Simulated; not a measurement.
# Structure of BiTe

BiTe, orthorhombic, space group Pmmn (No. 59), a = 4.530 Å, b = 6.391 Å and c = 4.518 Å. Cell and atoms were relaxed with PBEsol.

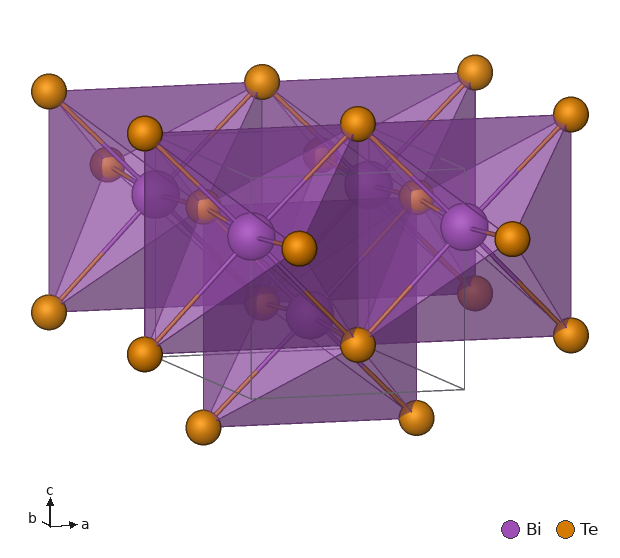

The Bi atoms sit inside the shaded polyhedra. The frame is the conventional cell. Atoms beyond the cell are drawn where they complete the neighbours of those inside.

Each Bi has six Te neighbours, 3.16–3.24 Å away, at the corners of an octahedron. The BiTe₆ octahedra share edges and corners with one another. Each Te is bound to six Bi. Taken together, the bonds run through the whole crystal in three dimensions.

With 2 formula units in a cell of 130.8 Å³ the density is 8.55 g/cm³.

Run time: 32 s on 4 threads of Arm Neoverse V1, shared host (cell relaxation, PBEsol, BiTe, 4 atoms, k-mesh 10×8×10, cutoff 420 eV).
